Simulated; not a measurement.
# Cost against accuracy in the optics of CdF2 (model structure)

Settings are changed, step by step, from a base run on CdF2 (model structure). The structure is a model built here, which may or may not match a known phase.

Main program and level: unnamed code; DFT, PBE, plane-wave PAW, default files, scalar-relativistic, independent-particle optical response without local fields.

## Step 1: The structure

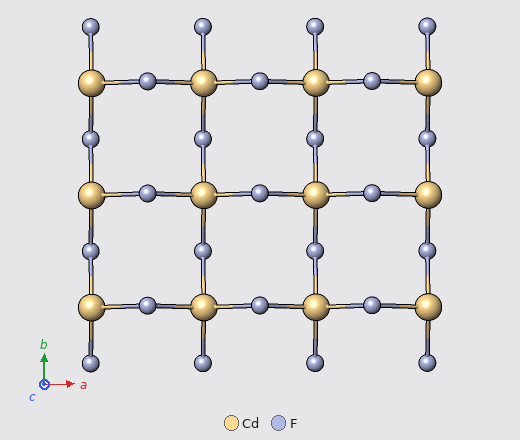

The starting structure, seen from above (cadmium orange, fluorine light blue). 3×3×1 cells are drawn. Some periodic images of atoms are drawn too.

The cell holds 3 atoms: 1 Cd and 2 F. Its edges and angles: a = 3.157 Å, b = 3.155 Å, c = 28.128 Å, α = 90.0°, β = 90.0°, γ = 89.9°. All Cl replaced by F in a single layer of CdCl2. Vacuum lies along c. The height across the vacuum is the one that the program set for its solve, not the one typed.

## Step 2: Relaxation

The structure was built or cut out here, so it is relaxed before any spectrum is computed.

This step: DFT, PBE, plane-wave PAW, default files, scalar-relativistic, relaxation.

Contents of input.yaml:

```yaml
crystal:
  lattice:
    - [3.15743456, 0.0, 0.0]
    - [0.00502785, 3.15497897, 0.0]
    - [0.0, 0.0, 18.82076046]
  atoms:
    - { symbol: Cd, position: [0.00858746, 0.49800599, 0.50009281] }
    - { symbol: F, position: [0.0, 0.0, 0.44250487] }
    - { symbol: F, position: [0.50758646, 0.51474692, 0.55749513] }
  periodic: [true, true, false]
kpoints:
  mp_grid: { grid: [8, 8, 1] }
scf:
  occupations: { method: fermi_dirac, width: 0.05 }
hamiltonian:
  xc: pbe
  pseudopotentials: { kind: paw }
output:
  forces: true
  stress: true
relax:
  f_tol: 0.02
  max_steps: 50
  cell: {}
```

Started as:

```bash
$ dft run input.yaml --threads 4 --pin off --max-ram 8192MiB --backend cpu --events-out ev --progress --plain --runs-dir out
```

Numbers of over 12 decimals in the logs are rounded to 6 here.

The log of the run:

```text
[...]
F+E_penalty+E_count = -9871.95630127 eV   max|allowed force component| = 2.192e-3 eV/Å   (the final SCF, on the basis selected at the relaxed cell)
  cell:  # Å, volume = 307.4136 Å³
    - [3.431425, 0.914834, 0]
    - [0.919586, 3.430121, 0]
    - [0, 0, 28.128408]
  atoms:
    - { symbol: Cd, position: [0.172070, 0.337592, 0.334577] }
    - { symbol: F, position: [-0.161272, 0.00423396, 0.299198] }
    - { symbol: F, position: [0.505376, 0.670927, 0.369940] }
[key lines of the parts left out:]
SCF converged after 6 iterations
Free energy (F): -9871.956301 eV
Fermi energy:    -6.789319 eV
P = ½ c Tr σ = 0.0104 N/m
```

Run time: 2 min. Hardware: 4 threads of Intel Xeon Platinum 8259CL at 2.50GHz (Skylake/Cascade Lake), shared host; peak memory 0.86 GiB; 7.4 min of CPU time.

With the open boundary the program solves in a cell lengthened to 28.1 Å along the normal; volumes below are of that cell.

Relaxation path (22 of 28):

| step | energy less that of the first step (eV) | largest force component (eV/Å) | volume (Å³) |
| --- | --- | --- | --- |
| 1 | 0.0000 | 4.4510 | 280.21 |
| 2 | -1.3927 | 1.2532 | 308.22 |
| 4 | -1.6475 | 0.1192 | 341.77 |
| 5 | -1.6502 | 0.1652 | 341.79 |
| 6 | -1.6643 | 0.0638 | 337.07 |
| 7 | -1.6773 | 0.2407 | 327.07 |
| 9 | -1.8095 | 0.3200 | 297.86 |
| 10 | -1.8967 | 0.3084 | 283.63 |
| 11 | -1.9720 | 0.4330 | 271.65 |
| 13 | -2.0253 | 0.0163 | 279.89 |
| 14 | -2.0253 | 0.0006 | 280.11 |
| 15* | -2.1708 | 0.0079 | 280.11 |
| 16 | -2.2666 | 0.0418 | 286.92 |
| 18 | -2.3280 | 0.1827 | 302.05 |
| 19 | -2.3369 | 0.0093 | 298.99 |
| 20 | -2.3370 | 0.0003 | 299.00 |
| 22 | -2.3997 | 0.0499 | 306.38 |
| 23 | -2.4008 | 0.0019 | 306.48 |
| 24 | -2.4005 | 0.0018 | 307.02 |
| 25 | -2.4006 | 0.0003 | 306.89 |
| 27 | -2.4074 | 0.0022 | 307.41 |
| 28* | -2.4076 | 0.0022 | 307.41 |

Relaxation steps marked * repeat the geometry before them on a plane-wave basis chosen anew for their cell, so energy and pressure can jump there. Other such steps can lie between the rows shown.

| cell as run | before | after | change |
| --- | --- | --- | --- |
| a (Å) | 3.157 | 3.551 | +12.5 % |
| b (Å) | 3.155 | 3.551 | +12.6 % |
| γ (°) | 89.91 | 60.06 | -33.2 % |

The atoms that moved most (Å, along periodic axes as changes of fractional coordinates times the final cell, across vacuum about the mean position):

| atom | dx | dy | dz | length |
| --- | --- | --- | --- | --- |
| Cd1 | 0.413 | -0.401 | -0.001 | 0.576 |
| F2 | -0.549 | -0.133 | 0.088 | 0.572 |
| F3 | 0.136 | 0.534 | -0.087 | 0.558 |

The relaxed structure:

```xyz
3
Lattice="3.4314 0.9148 0.0000 0.9196 3.4301 0.0000 0.0000 0.0000 28.1284" Properties=species:S:1:pos:R:3
Cd    0.9009    1.3154    9.4111
F    -0.5495   -0.1330    8.4160
F     2.3511    2.7637   10.4058
```

The relaxation ends with a largest force component of 0.0022 eV/Å.

## Step 3: Spectrum

The spectrum is a sum over vertical transitions between filled and empty bands at the fixed density, so many empty bands are needed.

This step: DFT, PBE, plane-wave PAW, default files, scalar-relativistic, independent-particle optical response without local fields.

Contents of input.yaml:

```yaml
crystal:
  lattice:
    - [3.4314250001, 0.9148337505, 0.0]
    - [0.919586417, 3.4301214125, 0.0]
    - [0.0, 0.0, 28.1284082774]
  atoms:
    - { symbol: Cd, position: [0.172069967, 0.3375915743, 0.3345768229] }
    - { symbol: F, position: [-0.161272087, 0.0042339623, 0.2991978191] }
    - { symbol: F, position: [0.50537604, 0.6709273734, 0.3699397227] }
  periodic: [true, true, false]
kpoints:
  mp_grid: { grid: [9, 9, 1] }
scf:
  occupations: { method: fixed }
hamiltonian:
  xc: pbe
  pseudopotentials: { kind: paw }
output:
  optics:
    e_range: [0, 15]
    de: 0.05
    sigma: 0.1
    nscf_kmesh: { grid: [16, 16, 1] }
    bands: { spectra_wanted_up_to: 15 }
```

The log of the run:

```text
[...]
Crystal: 3 atoms, lattice volume = 307.414 Å³
Basis set: ecut = 420 eV, 5945 PW (Γ)
Bands: 21, of which v1, the nominal top of the filled ones, is band 17 counted from 1 (16 counted from 0)
[...]
k-points: 41 of 81 (time reversal used)
[...]
SCF 1 converged in 11 iterations: F = -9871.956471 eV  dr2 = 8.94e-13
[...]
SCF converged after 11 iterations
Free energy (F): -9871.956471 eV
[...]
Fermi energy:    -8.792397 eV
[...]
(head of the table of spectra)
# eps_inf(xx yy zz) = 1.276892 1.276896 1.222147
# eps_inf_bands = all
# eps_inf_summed_bands(xx yy zz) = 1.221317 1.221320 1.168086
# eps_inf_completed(xx yy zz) = 1.276892 1.276896 1.222147
# k_sum = mesh_cells
# eps2_relative_error = 0.0009
# eps_inf_relative_error = 0.0060
# f_sum_n_eff(xx yy zz) = 6.861812 6.861731 6.817364 of n_electrons = 34.000000
# f_sum_n_eff_momentum_only(xx yy zz) = 5.081214 5.081221 4.953563
# n_bands = 51
# n_bands_set_by = photon_energy
# valid_up_to_ev = 19.805273
# evaluated_top_ev = 123.500000
# all_electron_strengths = true
# band_completion = completed
# lanczos_steps = 9
# wanted_up_to_ev = 15.000000
# change_inside_cells = 0.0007 (estimated)
```

Elapsed: 1.9 min, on 4 threads; peak memory 3.1 GiB; 7.3 min of CPU time.

Numbers from this step:

- static polarisability along x: 0.6198 Å
- onset (0.5 % absorbance, or the direct gap if higher): 4.903 eV
- strongest absorbance peak: 9.497 eV
- peak absorbance: 7.917 %
- least direct gap on the mesh: 3.870 eV
- bands summed: 51
- spectra valid up to: 19.81 eV
- program's estimate of the k-sum error in Im epsilon: 0.09 %
- electrons in the f-sum: 6.862

The absorbance of the free sheet, E ∥ x or y has structure finer than the step of the table below, so its rows give means over 1 eV, whole bins alone (the curve runs from 0 to 15 eV). Peaks (eV: height): 5.2: 2.90, 9.5: 7.92, 12.2: 5.12, 13.0: 4.09, 13.7: 4.60.

The absorbance of the free sheet, E ∥ x or y by photon energy; means over each step:

| photon energy (eV) | absorbance of the free sheet, E ∥ x or y (%) |
| --- | --- |
| 3 | 0 |
| 4 | 0.0713 |
| 5 | 1.50 |
| 6 | 2.23 |
| 7 | 2.12 |
| 8 | 2.64 |
| 9 | 4.50 |
| 10 | 3.38 |
| 11 | 2.32 |
| 12 | 3.81 |
| 13 | 3.31 |
| 14 | 3.79 |

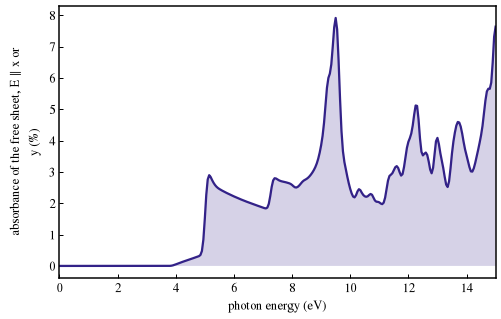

Absorbance of the free sheet, E ∥ x or y, plotted against photon energy.

## Step 4: Functional r2SCAN

r2SCAN is a meta-GGA; through the kinetic-energy density it tends to open gaps somewhat over a GGA.

This step: DFT, r2SCAN, plane-wave PAW, default files, scalar-relativistic, independent-particle optical response without local fields.

Changes to input.yaml since step 3:

```diff
@@ -15,3 +15,3 @@
 hamiltonian:
-  xc: pbe
+  xc: r2scan
   pseudopotentials: { kind: paw }
```

The log of the run:

```text
[...]
Crystal: 3 atoms, lattice volume = 307.414 Å³
Basis set: ecut = 500 eV, 7899 PW (Γ), exchange–correlation on 108×108×864 points (64 copies of the dense FFT grid, shifted against one another)
Bands: 21, of which v1, the nominal top of the filled ones, is band 17 counted from 1 (16 counted from 0)
[...]
k-points: 41 of 81 (time reversal used)
[...]
SCF 1 converged in 11 iterations: F = -9888.910925 eV  dr2 = 2.83e-13
[...]
SCF converged after 11 iterations
Free energy (F): -9888.910925 eV
[...]
Fermi energy:    -9.237403 eV
[...]
(head of the table of spectra)
# eps_inf(xx yy zz) = 1.238480 1.238484 1.194617
# eps_inf_bands = all
# eps_inf_summed_bands(xx yy zz) = 1.181585 1.181589 1.138394
# eps_inf_completed(xx yy zz) = 1.238480 1.238484 1.194617
# k_sum = mesh_cells
# eps2_relative_error = 0.0012
# eps_inf_relative_error = 0.0062
# f_sum_n_eff(xx yy zz) = 6.491436 6.491421 6.370612 of n_electrons = 34.000000
# f_sum_n_eff_momentum_only(xx yy zz) = 4.465869 4.465921 4.233551
# n_bands = 48
# n_bands_set_by = photon_energy
# valid_up_to_ev = 19.608299
# evaluated_top_ev = 126.750000
# all_electron_strengths = true
# band_completion = completed
# lanczos_steps = 10
# wanted_up_to_ev = 15.000000
# change_inside_cells = 0.0007 (estimated)
```

Run time: 4 min. Hardware: 4 threads; peak memory 4.1 GiB.

This step gave:

```
static polarisability along x                         : 0.5338 Å
onset (0.5 % absorbance, or the direct gap if higher) : 5.605 eV
strongest absorbance peak                             : 10.36 eV
peak absorbance                                       : 7.477 %
least direct gap on the mesh                          : 4.562 eV
bands summed                                          : 48
spectra valid up to                                   : 19.61 eV
program's estimate of the k-sum error in Im epsilon   : 0.12 %
electrons in the f-sum                                : 6.491
```

The absorbance of the free sheet has structure finer than the step of the table below, so its rows give means over 1 eV, whole bins alone (the curve runs from 0 to 15 eV). Peaks (eV: height): base run 5.2: 2.90, 9.5: 7.92, 12.2: 5.12, 13.0: 4.09, 13.7: 4.60; functional r2SCAN 5.8: 2.77, 10.3: 7.46, 13.1: 5.23, 14.6: 4.60.

The runs together. The absorbance of the free sheet by photon energy; means over each step:

| photon energy (eV) | base run (%) | functional r2SCAN (%) |
| --- | --- | --- |
| 3 | 0 | 0 |
| 4 | 0.0713 | 9.9e-5 |
| 5 | 1.50 | 0.147 |
| 6 | 2.23 | 2.06 |
| 7 | 2.12 | 2.05 |
| 8 | 2.64 | 2.17 |
| 9 | 4.50 | 2.57 |
| 10 | 3.38 | 4.90 |
| 11 | 2.32 | 2.62 |
| 12 | 3.81 | 2.38 |
| 13 | 3.31 | 3.82 |
| 14 | 3.79 | 3.31 |

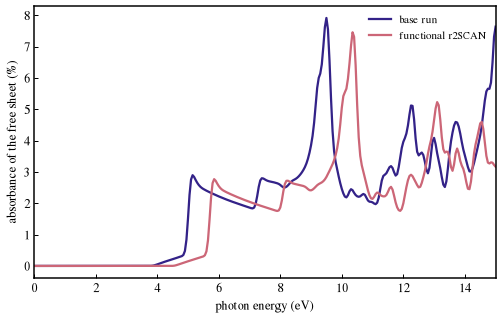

Absorbance of the free sheet against photon energy.

The static polarisability goes from 0.620 to 0.534 Å, the least direct gap goes from 3.87 to 4.56 eV, the onset goes from 4.90 to 5.60 eV and the strongest peak goes from 9.50 to 10.4 eV, at 2.1 times the base run's time.

## Step 5: Scissors of 0.8 eV

A scissors shift moves all empty bands up rigidly, as a cheap stand-in for the quasiparticle correction.

This step: DFT, PBE, plane-wave PAW, default files, scalar-relativistic, independent-particle optical response without local fields.

Changes to input.yaml since step 4:

```diff
@@ -15,3 +15,3 @@
 hamiltonian:
-  xc: r2scan
+  xc: pbe
   pseudopotentials: { kind: paw }
@@ -22,2 +22,3 @@
     sigma: 0.1
+    scissors: 0.8
     nscf_kmesh: { grid: [16, 16, 1] }
```

The log of the run:

```text
[...]
Crystal: 3 atoms, lattice volume = 307.414 Å³
Basis set: ecut = 420 eV, 5945 PW (Γ)
Bands: 21, of which v1, the nominal top of the filled ones, is band 17 counted from 1 (16 counted from 0)
[...]
k-points: 41 of 81 (time reversal used)
[...]
SCF 1 converged in 11 iterations: F = -9871.956471 eV  dr2 = 8.94e-13
[...]
SCF converged after 11 iterations
Free energy (F): -9871.956471 eV
[...]
Fermi energy:    -8.792397 eV
[...]
(head of the table of spectra)
# eps_inf(xx yy zz) = 1.257144 1.257148 1.208581
# eps_inf_bands = all
# eps_inf_summed_bands(xx yy zz) = 1.199811 1.199815 1.152193
# eps_inf_completed(xx yy zz) = 1.257144 1.257148 1.208581
# k_sum = mesh_cells
# eps2_relative_error = 0.0010
# eps_inf_relative_error = 0.0066
# f_sum_n_eff(xx yy zz) = 6.483440 6.483428 6.377300 of n_electrons = 34.000000
# f_sum_n_eff_momentum_only(xx yy zz) = 4.823580 4.823622 4.622364
# n_bands = 47
# n_bands_set_by = photon_energy
# valid_up_to_ev = 19.322617
# evaluated_top_ev = 123.950000
# all_electron_strengths = true
# band_completion = completed
# lanczos_steps = 9
# wanted_up_to_ev = 15.000000
# change_inside_cells = 0.0007 (estimated)
```

It took 1.8 min on 4 threads; peak memory 3 GiB.

This step gave:

* static polarisability along x: 0.5756 Å
* onset (0.5 % absorbance, or the direct gap if higher): 5.681 eV
* strongest absorbance peak: 10.30 eV
* peak absorbance: 8.525 %
* least direct gap on the mesh: 4.670 eV
* bands summed: 47
* spectra valid up to: 19.32 eV
* program's estimate of the k-sum error in Im epsilon: 0.1 %
* electrons in the f-sum: 6.483

The absorbance of the free sheet has structure finer than the step of the table below, so its rows give means over 1 eV, whole bins alone (the curve runs from 0 to 15 eV). Peaks (eV: height): base run 5.2: 2.90, 9.5: 7.92, 12.2: 5.12, 13.0: 4.09, 13.7: 4.60; scissors of 0.8 eV 6.0: 3.33, 10.3: 8.52, 13.1: 5.44, 13.8: 4.33, 14.5: 4.85.

The runs together. Table of absorbance of the free sheet by photon energy; means over each step:

| photon energy (eV) | base run (%) | scissors of 0.8 eV (%) |
| --- | --- | --- |
| 3 | 0 | 0 |
| 4 | 0.0713 | 0 |
| 5 | 1.50 | 0.143 |
| 6 | 2.23 | 2.21 |
| 7 | 2.12 | 2.42 |
| 8 | 2.64 | 2.51 |
| 9 | 4.50 | 2.93 |
| 10 | 3.38 | 5.63 |
| 11 | 2.32 | 2.75 |
| 12 | 3.81 | 2.67 |
| 13 | 3.31 | 4.14 |
| 14 | 3.79 | 3.64 |

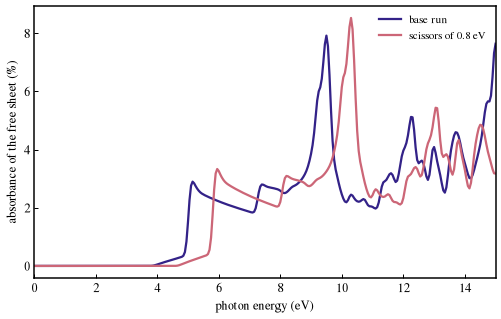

Absorbance of the free sheet against photon energy.

The static polarisability goes from 0.620 to 0.576 Å, the least direct gap goes from 3.87 to 4.67 eV, the onset goes from 4.90 to 5.68 eV and the strongest peak goes from 9.50 to 10.3 eV, at about the same cost.

[end of part 1 of 2]

[Logs are printed without paths, hosts, clocks, repeated set-up lines and the standing remarks that a program may print on its own settings, such as how far it seeks lower states.]

[Hosts, paths, dates, database ids (printed as entryN), source tags and the programs' standing remarks are cut or masked in the printed files.]
